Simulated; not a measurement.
# The band structure of CdS by LDA, PBEsol and PBE

Greenockite (CdS) in the hexagonal space group P6₃mc, with a = 4.150 Å and c = 6.737 Å. The same cell and path were run with LDA, PBEsol and PBE. Each set has its zero at its own valence-band top.

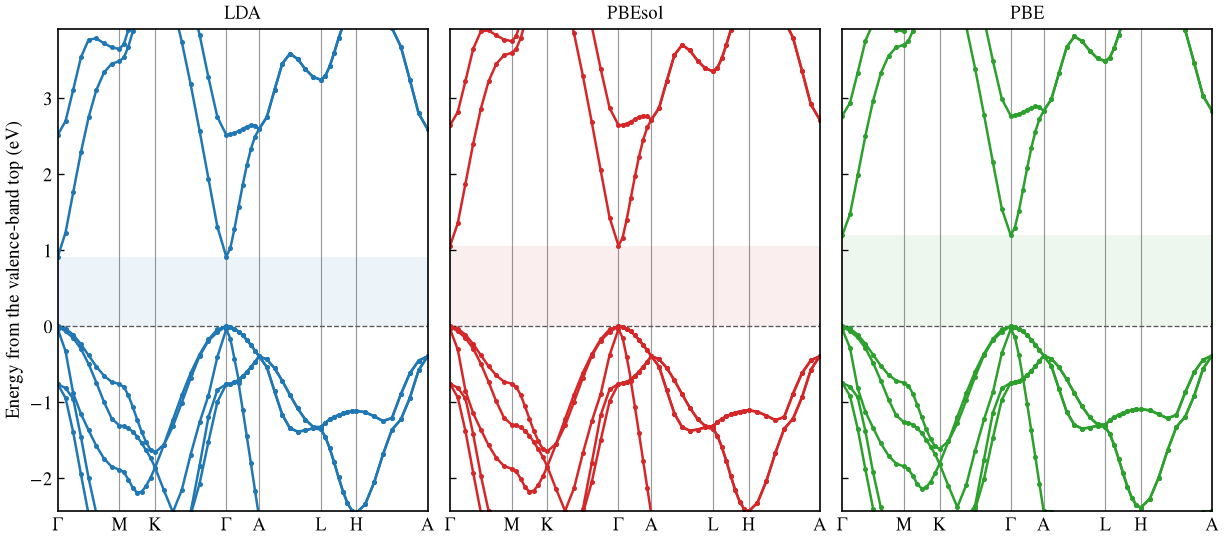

| functional | gap on the path (eV) | smallest vertical gap (eV) | valence top | conduction bottom |
| --- | --- | --- | --- | --- |
| LDA | 0.92 | 0.92 | Γ | Γ |
| PBEsol | 1.06 | 1.06 | Γ | Γ |
| PBE | 1.20 | 1.20 | Γ | Γ |

PBE gives the widest gap on this path, 1.20 eV, and LDA the narrowest, 0.92 eV: 0.28 eV apart. Both band edges stay at the same points. The run leaves out spin–orbit coupling, which splits some of these bands by up to a few tenths of an eV.

Values given without a source come from calculations.

Run times and hardware (CdS, 4 atoms, k-mesh 9×9×4, cutoff 420 eV), all on 4 threads of Intel Xeon Platinum 8259CL at 2.50GHz (Skylake/Cascade Lake), shared host:

| run | level | dense mesh | wall time |
| --- | --- | --- | --- |
| relaxation of atoms | PBEsol | – | 13 s |
| SCF, dense-mesh levels and bands, from a saved state | PBEsol | 18×18×10 | 15 s |
| SCF | LDA | – | 2.8 s |
| SCF, dense-mesh levels and bands, from a saved state | LDA | 18×18×8 | 13 s |
| SCF | PBE | – | 2.8 s |
| SCF, dense-mesh levels and bands, from a saved state | PBE | 18×18×8 | 14 s |
